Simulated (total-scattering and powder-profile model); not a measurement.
# The size of a ScFeGe particle from small-angle scattering

A sphere 2.4 nm across, with 433 atoms, was cut from crystalline ScFeGe, and its scattering of neutrons was summed over all pairs of atoms. It lies in vacuum.

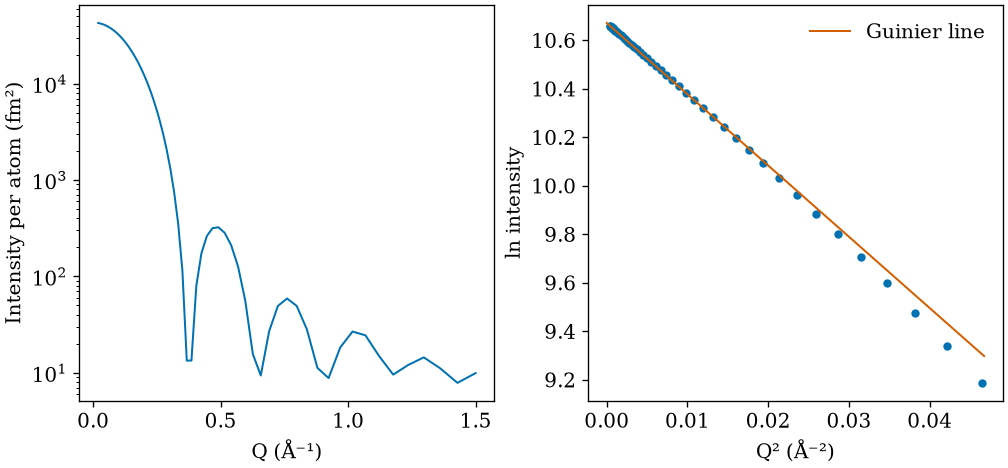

At small Q the intensity follows exp(−Q²R_g²/3). The slope of ln I against Q² is −29.4 Å², so R_g = √(3 × 29.4) = 9.4 Å; the atoms' positions give 9.3 Å. For a smooth sphere R_g = √(3/5) R, 9.3 Å for the radius of 12 Å. The first minimum, at 0.38 Å⁻¹, tells the size too: a sphere has it where QR = 4.49, so R = 11.9 Å.

Unless a measurement is named, the values are calculated.
